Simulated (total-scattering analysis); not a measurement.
# Simulated diffraction from liquid dimethyl carbonate

Liquid dimethyl carbonate at 320 K, in a periodic box of 756 atoms; classical molecular dynamics, MMFF94 bonds, angles, torsions, charges and radii (Halgren, J. Comput. Chem. 17, 490 (1996)) in harmonic and 12-6 forms. The density is 1.07 g/cm³, the mean pressure 0.2 GPa at fixed volume. All curves are averages over 8.0 ps.

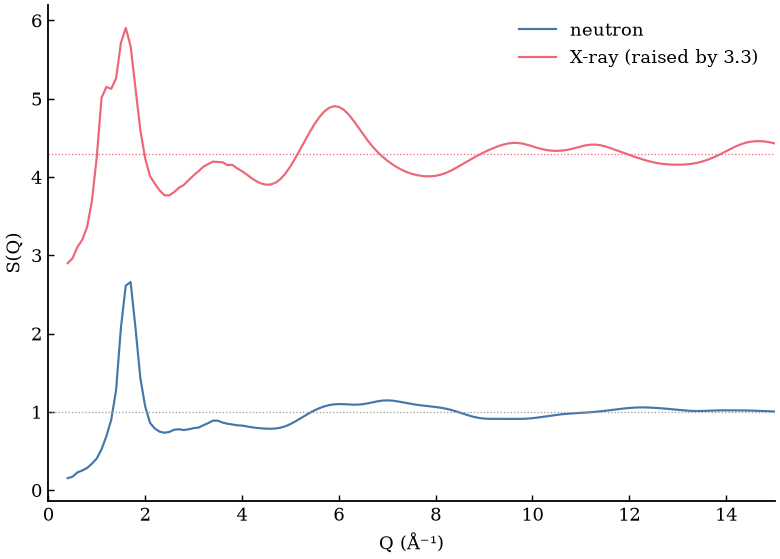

The X-ray curve is highest at Q = 1.59 Å⁻¹ (S ≈ 2.6), the neutron curve at 1.66 Å⁻¹ (S ≈ 2.7). The two differ because they weigh the pairs of atoms differently: C–O counts for 38 % with X-rays (at Q = 0, by the numbers of electrons) and 12 % with neutrons, H–H for 2 % and 27 %. For neutrons all hydrogen is taken as deuterium. The first clear peak of the X-ray curve, at 1.59 Å⁻¹, stands for a repeat length of 2π/Q = 3.95 Å. S(Q) may fall below zero in this (Faber–Ziman) form, because a smooth part from the difference between the atoms, ⟨f²⟩ − ⟨f⟩², is taken off first.

| pair | share for X-rays at Q = 0 (%) | share for neutrons (%) |
| --- | --- | --- |
| C–O | 37.5 | 11.6 |
| H–H | 1.6 | 26.7 |
| C–H | 9.4 | 26.7 |
| O–O | 25.0 | 5.1 |
| O–H | 12.5 | 23.3 |
| C–C | 14.1 | 6.6 |

The run (LAMMPS, dynamics of 48300 steps in all, H2CO, 756 atoms) took 1.8 min on 1 thread of Arm Neoverse V2, shared host.

[The MMFF94 radii named for the starting cell were scaled by 0.96; in molecules described by MMFF94, hydrogen bound to N, O or S took a small fixed 12-6 site in their place.]
